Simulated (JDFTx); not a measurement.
## Re: geometry relaxation (part 1 of 2)

Re (P6₃/mmc, 4 atoms in the cell), computed with Kohn-Sham DFT of a periodic cell, PBE with D2, PseudoDojo-SR-PBE-0.5-standard, no spin polarisation (JDFTx 1.7.0 (patched build)).

The structure derives from a Materials Project entry.

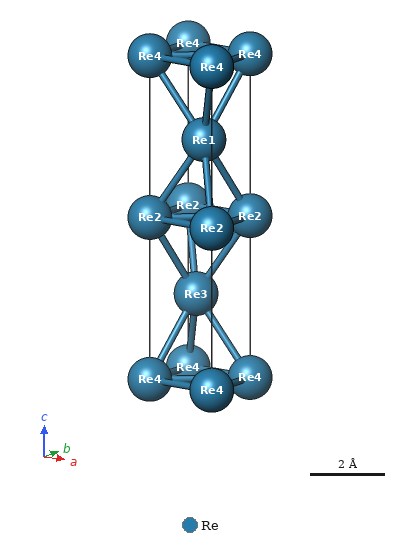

The structure as given in the input (ball-and-stick view of the cell of the calculation, seen slightly off an axis; atoms are numbered from 1 in the order of the input). An atom can appear more than once, as a periodic image. Near neighbours in the periodic cell (some may lie outside the picture): Re has 12 Re at 2.75 to 2.77 Å.

Input file:
```
lattice Hexagonal 5.2277145291 16.8919692228
coords-type Lattice
ion Re     0.6666666667     0.3333333333     0.7500000000 1
ion Re     0.0000000000     0.0000000000     0.5000000000 1
ion Re     0.3333333333     0.6666666667     0.2500000000 1
ion Re     0.0000000000     0.0000000000     0.0000000000 1

ion-species pseudo/Re.upf
elec-cutoff 36 288
elec-ex-corr gga-PBE
van-der-waals
kpoint-folding 7 7 2
elec-smearing Fermi 0.0018374661
elec-n-bands 39
electronic-SCF nIterations 100 energyDiffThreshold 1e-09
electronic-minimize nIterations 30 energyDiffThreshold 1e-7
forces-output-coords Cartesian
lattice-minimize nIterations 40 energyDiffThreshold 1e-6

dump-name run.$VAR
dump End Ecomponents EigStats BandEigs Kpoints Forces Stress ElecDensity Dtot KEdensity
```

Hardware: 1 thread of Arm Neoverse V1, 24 GiB of memory available, shared host.

Command:
```bash
jdftx -c 1 -i Re.in -o Re.out
```

What the program printed:
```
*************** JDFTx 1.7.0 (patched build) ***************

Input parsed successfully to the following command list (including defaults):
[... the input with its defaults ...]

---------- Setting up symmetries ----------

Found 24 point-group symmetries of the bravais lattice
Found 24 space-group symmetries with basis
Applied RMS atom displacement 2.13421e-10 bohrs to make symmetries exact.

---------- Initializing the Grid ----------
R =
[      5.22771     -2.61386            0  ]
[            0      4.52733            0  ]
[            0            0       16.892  ]
unit cell volume = 399.792
G =
[     1.2019   0.693917         -0  ]
[          0    1.38783          0  ]
[          0         -0   0.371963  ]
Minimum fftbox size, Smin = [  40  40  132  ]
Chosen fftbox size, S = [  40  40  140  ]

---------- Initializing tighter grid for wavefunction operations ----------
R =
[      5.22771     -2.61386            0  ]
[            0      4.52733            0  ]
[            0            0       16.892  ]
unit cell volume = 399.792
G =
[     1.2019   0.693917         -0  ]
[          0    1.38783          0  ]
[          0         -0   0.371963  ]
Minimum fftbox size, Smin = [  32  32  92  ]
Chosen fftbox size, S = [  32  32  96  ]

---------- Exchange Correlation functional ----------
Initalized PBE GGA exchange.
Initalized PBE GGA correlation.

---------- Setting up pseudopotentials ----------
Width of ionic core gaussian charges (only for fluid interactions / plotting) set to 0

Reading pseudopotential file 'pseudo/Re.upf':
  'Re' pseudopotential, 'PBE' functional
  Generated using ONCVPSP code by D. R. Hamann
  15 valence electrons, 4 orbitals, 8 projectors, 1001 radial grid points, with lMax = 3
    5S    l: 0   occupation:  2.0   eigenvalue: -3.132941
    5P    l: 1   occupation:  6.0   eigenvalue: -1.727613
    5D    l: 2   occupation:  5.0   eigenvalue: -0.197231
    6S    l: 0   occupation:  2.0   eigenvalue: -0.218419
  Core radius for overlap checks: 2.00 bohrs.

Initialized 1 species with 4 total atoms.

Folded 1 k-points by 7x7x2 to 98 k-points.

---------- Setting up k-points, bands, fillings ----------
Reduced to 16 k-points under symmetry.
Computing the number of bands and number of electrons
Calculating initial fillings.
nElectrons:  60.000000   nBands: 39   nStates: 16

----- Setting up reduced wavefunction bases (one per k-point) -----
average nbasis = 4124.888 , ideal nbasis = 4124.605

Initializing DFT-D2 calculator:
	Re:  C6:  815.23 Eh-a0^6  R0: 3.326 a0 (WARNING: beyond Grimme's data set)

---------- Setting up ewald sum ----------
Optimum gaussian width for ewald sums = 2.332625 bohr.
Real space sum over 1183 unit cells with max indices [  6  6  3  ]
Reciprocal space sum over 3025 terms with max indices [  5  5  12  ]

---------- Allocating electronic variables ----------
Initializing wave functions:  linear combination of atomic orbitals
Re pseudo-atom occupations:   s ( 2 2 )  p ( 6 )  d ( 5 )
	FillingsUpdate:  mu: +0.939762448  nElectrons: 60.000000
LCAOMinimize: Iter:   0  F: -321.2068715095299467  |grad|_K:  1.003e-03  alpha:  1.000e+00
	FillingsUpdate:  mu: +0.939986487  nElectrons: 60.000000
LCAOMinimize: Iter:   1  F: -321.2083142970812446  |grad|_K:  4.032e-04  alpha:  1.371e-01  linmin:  1.183e-01  cgtest: -5.583e-01
LCAOMinimize: 	Predicted alpha/alphaT>3.000000, increasing alphaT to 4.113448e-01.
[... 10 lines of inner loops ...]
LCAOMinimize: 	Predicted alpha/alphaT>3.000000, increasing alphaT to 3.228054e-01.
	FillingsUpdate:  mu: +0.938839244  nElectrons: 60.000000
LCAOMinimize: Iter:   6  F: -321.2091958542287671  |grad|_K:  9.019e-08  alpha:  7.869e-01  linmin: -3.664e-03  cgtest:  3.590e-02
LCAOMinimize: Converged (|Delta F|<1.000000e-06 for 2 iters).

--------- Lattice Minimization ---------

-------- Electronic minimization -----------
Will mix electronic density at each iteration.
	FillingsUpdate:  mu: +0.938839244  nElectrons: 60.000000
	FillingsUpdate:  mu: +0.913298977  nElectrons: 60.000000
SCF: Cycle:  0   F: -321.457152896226376   dF: -2.480e-01   |Residual|: 2.650e-01   |deigs|: 1.966e-02
	FillingsUpdate:  mu: +0.894742816  nElectrons: 60.000000
SCF: Cycle:  1   F: -321.499684700036823   dF: -4.253e-02   |Residual|: 1.083e-01   |deigs|: 3.287e-02
	FillingsUpdate:  mu: +0.884174603  nElectrons: 60.000000
SCF: Cycle:  2   F: -321.505138998933887   dF: -5.454e-03   |Residual|: 3.750e-02   |deigs|: 1.968e-02
	FillingsUpdate:  mu: +0.884594586  nElectrons: 60.000000
SCF: Cycle:  3   F: -321.509175564303973   dF: -4.037e-03   |Residual|: 1.865e-02   |deigs|: 2.381e-03
	FillingsUpdate:  mu: +0.886677924  nElectrons: 60.000000
SCF: Cycle:  4   F: -321.509270539298029   dF: -9.497e-05   |Residual|: 1.497e-02   |deigs|: 4.295e-03
	FillingsUpdate:  mu: +0.885673047  nElectrons: 60.000000
SCF: Cycle:  5   F: -321.509444359223892   dF: -1.738e-04   |Residual|: 4.934e-03   |deigs|: 1.899e-03
	FillingsUpdate:  mu: +0.885637670  nElectrons: 60.000000
SCF: Cycle:  6   F: -321.509450166541058   dF: -5.807e-06   |Residual|: 4.446e-03   |deigs|: 7.159e-05
	FillingsUpdate:  mu: +0.885056687  nElectrons: 60.000000
SCF: Cycle:  7   F: -321.509467702158190   dF: -1.754e-05   |Residual|: 1.851e-03   |deigs|: 1.115e-03
	FillingsUpdate:  mu: +0.885224064  nElectrons: 60.000000
SCF: Cycle:  8   F: -321.509470938432969   dF: -3.236e-06   |Residual|: 3.171e-04   |deigs|: 3.122e-04
	FillingsUpdate:  mu: +0.885231153  nElectrons: 60.000000
SCF: Cycle:  9   F: -321.509471104965769   dF: -1.665e-07   |Residual|: 1.922e-04   |deigs|: 1.477e-05
	FillingsUpdate:  mu: +0.885239178  nElectrons: 60.000000
SCF: Cycle: 10   F: -321.509471161058343   dF: -5.609e-08   |Residual|: 9.655e-05   |deigs|: 1.552e-05
	FillingsUpdate:  mu: +0.885243900  nElectrons: 60.000000
SCF: Cycle: 11   F: -321.509471175795966   dF: -1.474e-08   |Residual|: 4.819e-05   |deigs|: 8.254e-06
	FillingsUpdate:  mu: +0.885245670  nElectrons: 60.000000
SCF: Cycle: 12   F: -321.509471179663933   dF: -3.868e-09   |Residual|: 3.690e-05   |deigs|: 2.855e-06
	FillingsUpdate:  mu: +0.885244004  nElectrons: 60.000000
SCF: Cycle: 13   F: -321.509471181675167   dF: -2.011e-09   |Residual|: 2.026e-05   |deigs|: 3.482e-06
	FillingsUpdate:  mu: +0.885242693  nElectrons: 60.000000
SCF: Cycle: 14   F: -321.509471182600862   dF: -9.257e-10   |Residual|: 8.111e-06   |deigs|: 2.773e-06
	FillingsUpdate:  mu: +0.885242917  nElectrons: 60.000000
SCF: Cycle: 15   F: -321.509471183096252   dF: -4.954e-10   |Residual|: 2.453e-06   |deigs|: 3.019e-07
SCF: Converged (|Delta E|<1.000000e-09 for 2 iters).

Setting wave functions to eigenvectors of Hamiltonian
# Lattice vectors:
R =
[      5.22771     -2.61386            0  ]
[            0      4.52733            0  ]
[            0            0       16.892  ]
unit cell volume = 399.792

# Strain tensor in Cartesian coordinates:
[            0            0            0  ]
[            0            0            0  ]
[            0            0            0  ]

# Stress tensor in Cartesian coordinates [Eh/a0^3]:
[  0.000508604            0            0  ]
[            0  0.000508604            0  ]
[            0            0  0.000409128  ]

# Ionic positions in lattice coordinates:
ion Re   0.666666666666667   0.333333333333333   0.750000000000000 1
ion Re   0.000000000000000   0.000000000000000   0.500000000000000 1
ion Re   0.333333333333333   0.666666666666667   0.250000000000000 1
ion Re   0.000000000000000   0.000000000000000   0.000000000000000 1

# Forces in Cartesian coordinates:
force Re  -0.000000000000000  -0.000000000000000   0.000000000000000 1
force Re  -0.000000000000000  -0.000000000000000  -0.000000000000000 1
force Re   0.000000000000000   0.000000000000000   0.000000000000000 1
force Re  -0.000000000000000  -0.000000000000000  -0.000000000000000 1

# Energy components:
   Eewald =     -280.0555084229305294
       EH =       38.1596502384654528
     Eloc =     -146.4088087620887109
      Enl =       15.2866179737776555
     EvdW =       -0.1548690706447799
      Exc =      -69.2650925945579843
 Exc_core =       25.8220188521050709
       KE =       95.1077820666607607
-------------------------------------
     Etot =     -321.5082097192130277
       TS =        0.0012614638832401
-------------------------------------
        F =     -321.5094711830962524

LatticeMinimize: Iter:   0  F: -321.509471183096252  |grad|_K:  4.491e-02

#--- Lowdin population analysis ---
# oxidation-state Re +0.152 +0.129 +0.152 +0.129

-------- Electronic minimization -----------
Will mix electronic density at each iteration.
	FillingsUpdate:  mu: +0.885242917  nElectrons: 60.000000
	FillingsUpdate:  mu: +0.896150085  nElectrons: 60.000000
SCF: Cycle:  0   F: -321.511224612345472   dF: -1.199e-04   |Residual|: 1.855e-03   |deigs|: 7.843e-06
	FillingsUpdate:  mu: +0.896198236  nElectrons: 60.000000
SCF: Cycle:  1   F: -321.511226082043379   dF: -1.470e-06   |Residual|: 1.025e-03   |deigs|: 7.731e-05
	FillingsUpdate:  mu: +0.896217827  nElectrons: 60.000000
SCF: Cycle:  2   F: -321.511225917585932   dF: +1.645e-07   |Residual|: 6.786e-04   |deigs|: 6.751e-05
	FillingsUpdate:  mu: +0.896245011  nElectrons: 60.000000
SCF: Cycle:  3   F: -321.511227407303977   dF: -1.490e-06   |Residual|: 7.591e-05   |deigs|: 4.491e-05
	FillingsUpdate:  mu: +0.896244520  nElectrons: 60.000000
SCF: Cycle:  4   F: -321.511227422271645   dF: -1.497e-08   |Residual|: 3.329e-05   |deigs|: 1.656e-06
	FillingsUpdate:  mu: +0.896246484  nElectrons: 60.000000
SCF: Cycle:  5   F: -321.511227426203277   dF: -3.932e-09   |Residual|: 1.155e-05   |deigs|: 2.981e-06
	FillingsUpdate:  mu: +0.896245881  nElectrons: 60.000000
SCF: Cycle:  6   F: -321.511227427629876   dF: -1.427e-09   |Residual|: 4.603e-06   |deigs|: 8.600e-07
	FillingsUpdate:  mu: +0.896245871  nElectrons: 60.000000
SCF: Cycle:  7   F: -321.511227428086897   dF: -4.570e-10   |Residual|: 1.428e-06   |deigs|: 1.635e-07
	FillingsUpdate:  mu: +0.896245963  nElectrons: 60.000000
SCF: Cycle:  8   F: -321.511227428387485   dF: -3.006e-10   |Residual|: 1.611e-06   |deigs|: 1.400e-07
SCF: Converged (|Delta E|<1.000000e-09 for 2 iters).

Setting wave functions to eigenvectors of Hamiltonian
# Lattice vectors:
R =
[      5.20813     -2.60406            0  ]
[            0      4.51037            0  ]
[            0            0      16.8411  ]
unit cell volume = 395.606

# Strain tensor in Cartesian coordinates:
[  -0.00374677            0            0  ]
[            0  -0.00374677            0  ]
[            0            0  -0.00301396  ]

# Stress tensor in Cartesian coordinates [Eh/a0^3]:
[   0.00038129            0            0  ]
[            0   0.00038129            0  ]
[            0            0  0.000299169  ]

# Ionic positions in lattice coordinates:
ion Re   0.666666666666667   0.333333333333333   0.750000000000000 1
ion Re   0.000000000000000   0.000000000000000   0.500000000000000 1
ion Re   0.333333333333333   0.666666666666667   0.250000000000000 1
ion Re   0.000000000000000   0.000000000000000   0.000000000000000 1

# Forces in Cartesian coordinates:
force Re  -0.000000000000000  -0.000000000000000   0.000000000000000 1
force Re  -0.000000000000000  -0.000000000000000   0.000000000000000 1
force Re  -0.000000000000000  -0.000000000000000   0.000000000000000 1
force Re   0.000000000000000   0.000000000000000  -0.000000000000000 1

# Energy components:
   Eewald =     -281.0404973960630173
       EH =       37.8048242535867942
     Eloc =     -145.1330462469606744
      Enl =       15.2924434859356264
     EvdW =       -0.1572955869739718
      Exc =      -69.2980869012246075
 Exc_core =       25.8220193482567488
       KE =       95.1996470627131828
-------------------------------------
     Etot =     -321.5099919807299784
       TS =        0.0012354476575221
-------------------------------------
        F =     -321.5112274283874854

LatticeMinimize: Iter:   1  F: -321.511227428387485  |grad|_K:  3.312e-02  alpha:  1.000e+00  linmin: -9.999e-01

#--- Lowdin population analysis ---
# oxidation-state Re +0.151 +0.127 +0.151 +0.127

-------- Electronic minimization -----------
Will mix electronic density at each iteration.
	FillingsUpdate:  mu: +0.896245963  nElectrons: 60.000000
	FillingsUpdate:  mu: +0.926925513  nElectrons: 60.000000
SCF: Cycle:  0   F: -321.513206362820199   dF: -9.446e-04   |Residual|: 5.259e-03   |deigs|: 6.294e-05
	FillingsUpdate:  mu: +0.927049767  nElectrons: 60.000000
SCF: Cycle:  1   F: -321.513219281979957   dF: -1.292e-05   |Residual|: 2.965e-03   |deigs|: 1.984e-04
	FillingsUpdate:  mu: +0.927114439  nElectrons: 60.000000
SCF: Cycle:  2   F: -321.513216886947362   dF: +2.395e-06   |Residual|: 1.831e-03   |deigs|: 1.932e-04
	FillingsUpdate:  mu: +0.927187103  nElectrons: 60.000000
SCF: Cycle:  3   F: -321.513227544107394   dF: -1.066e-05   |Residual|: 2.250e-04   |deigs|: 1.204e-04
	FillingsUpdate:  mu: +0.927178212  nElectrons: 60.000000
SCF: Cycle:  4   F: -321.513227646479152   dF: -1.024e-07   |Residual|: 1.025e-04   |deigs|: 1.519e-05
	FillingsUpdate:  mu: +0.927181584  nElectrons: 60.000000
SCF: Cycle:  5   F: -321.513227681202693   dF: -3.472e-08   |Residual|: 2.588e-05   |deigs|: 4.615e-06
	FillingsUpdate:  mu: +0.927181031  nElectrons: 60.000000
SCF: Cycle:  6   F: -321.513227694130251   dF: -1.293e-08   |Residual|: 1.164e-05   |deigs|: 9.964e-07
	FillingsUpdate:  mu: +0.927181275  nElectrons: 60.000000
SCF: Cycle:  7   F: -321.513227698895378   dF: -4.765e-09   |Residual|: 4.956e-06   |deigs|: 7.786e-07
	FillingsUpdate:  mu: +0.927181469  nElectrons: 60.000000
SCF: Cycle:  8   F: -321.513227700827258   dF: -1.932e-09   |Residual|: 4.042e-06   |deigs|: 2.551e-07
	FillingsUpdate:  mu: +0.927181865  nElectrons: 60.000000
SCF: Cycle:  9   F: -321.513227701641370   dF: -8.141e-10   |Residual|: 1.227e-06   |deigs|: 7.628e-07
	FillingsUpdate:  mu: +0.927181804  nElectrons: 60.000000
SCF: Cycle: 10   F: -321.513227701970493   dF: -3.291e-10   |Residual|: 1.355e-06   |deigs|: 1.574e-07
SCF: Converged (|Delta E|<1.000000e-09 for 2 iters).

Setting wave functions to eigenvectors of Hamiltonian
# Lattice vectors:
R =
[      5.15403     -2.57701            0  ]
[            0      4.46352            0  ]
[            0            0       16.704  ]
unit cell volume = 384.279

# Strain tensor in Cartesian coordinates:
[   -0.0140951            0            0  ]
[            0   -0.0140951            0  ]
[            0            0   -0.0111249  ]

# Stress tensor in Cartesian coordinates [Eh/a0^3]:
[ -9.76907e-06            0            0  ]
[            0 -9.76907e-06            0  ]
[            0            0 -3.08924e-05  ]

# Ionic positions in lattice coordinates:
ion Re   0.666666666666667   0.333333333333333   0.750000000000000 1
ion Re   0.000000000000000   0.000000000000000   0.500000000000000 1
ion Re   0.333333333333333   0.666666666666667   0.250000000000000 1
ion Re   0.000000000000000   0.000000000000000   0.000000000000000 1

# Forces in Cartesian coordinates:
force Re   0.000000000000000   0.000000000000000   0.000000000000000 1
force Re  -0.000000000000000  -0.000000000000000   0.000000000000000 1
force Re  -0.000000000000000  -0.000000000000000  -0.000000000000000 1
force Re  -0.000000000000000  -0.000000000000000  -0.000000000000000 1
```
